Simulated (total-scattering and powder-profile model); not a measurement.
# What X-rays and neutrons weigh differently in Fe₃Ge

Fe₃Ge (space group P6₃/mmc, No. 194); a = 5.169 Å and c = 4.222 Å. Both functions were computed from this structure, cut at Q = 18 Å⁻¹.

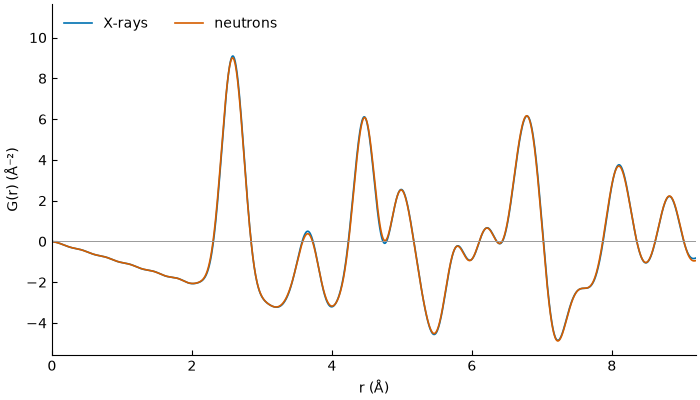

Every pair of atoms contributes at the same distance to both curves, but not with the same weight, since it counts by the product of what both atoms scatter. Ge–Ge pairs, nearest at 3.66 Å, have a weight of 1.35 with X-rays and 0.80 with neutrons (1 would be a pair of average scatterers). X-rays weigh atoms by their electrons (Ge 32 and Fe 26), neutrons by nuclear scattering lengths (Ge 8.2 fm and Fe 9.4 fm).
